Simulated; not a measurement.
# LaPt: crystal structure

LaPt, orthorhombic, space group Cmcm (No. 63), with a = 3.944 Å, b = 11.002 Å and c = 4.487 Å. This is the relaxed structure, by PBEsol.

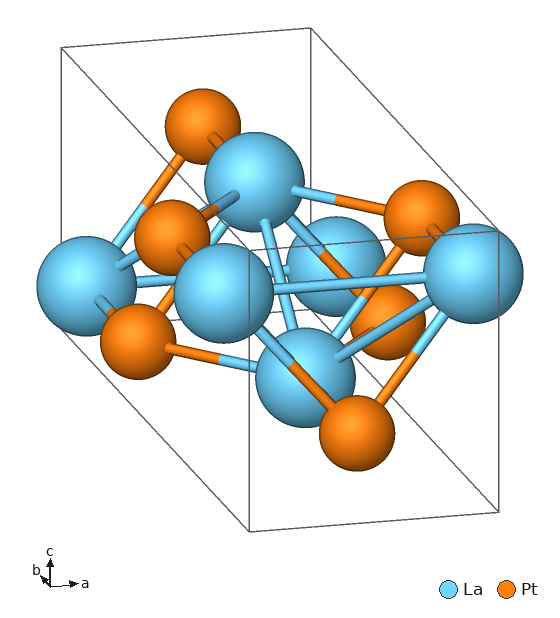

The frame is the conventional cell.

Each La has eight La and seven Pt neighbours, seven at 3.01–3.18 Å and eight at 3.73–3.94 Å. Around each Pt lie seven La, five at 3.01–3.03 Å and two at 3.18 Å.

The conventional cell holds 4 formula units in 194.7 Å³, which makes a density of 11.39 g/cm³. The run says nothing on whether this crystal structure is the stable one.

Measured cost: 40 s on 4 threads of Intel Xeon at 2.80GHz (Skylake/Cascade Lake), shared host (cell relaxation, PBEsol, LaPt, 4 atoms, k-mesh 10×10×9, cutoff 420 eV).
